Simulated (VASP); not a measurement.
# Electronic density of states of AlNi₃, spin by spin

AlNi₃, cubic, space group Pm3̄m (No. 221); a = 3.515 Å. Calculated in VASP with the r²SCAN+rVV10 functional (9 × 9 × 9 k-points). The cell was relaxed with r²SCAN+rVV10. Zero is the Fermi level. The minority spin is drawn downwards.

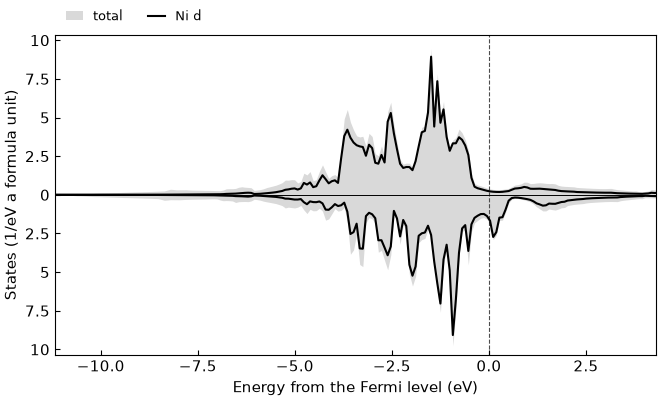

The majority spin holds 0.90 more electrons a formula unit than the minority spin, so the spin moment is 0.90 μB. At the Fermi level the majority spin has 0.40 and the minority spin 1.8 states per eV and formula unit, 4.4 times as many in the minority spin. Centres of the Ni d states: −2.0 eV for the majority spin and −1.6 eV for the minority spin, so exchange splits them by 0.4 eV. r²SCAN tends to exaggerate the moments of weak itinerant magnets. Of the few simple magnetic orders tried, parallel moments have the lowest energy. That alone doesn't make AlNi₃ a ferromagnet, since spirals and orders with longer periods weren't among them. The curves by orbital count only what lies inside spheres round the atoms.

Measured cost: 62 s on 8 MPI ranks of Intel Xeon Platinum 8259CL at 2.50GHz (Skylake/Cascade Lake), shared host (VASP, SCF and DOS, r2SCAN+rVV10, spin-polarised, AlNi3, 4 atoms, k-mesh 9×9×9, cutoff 400 eV).
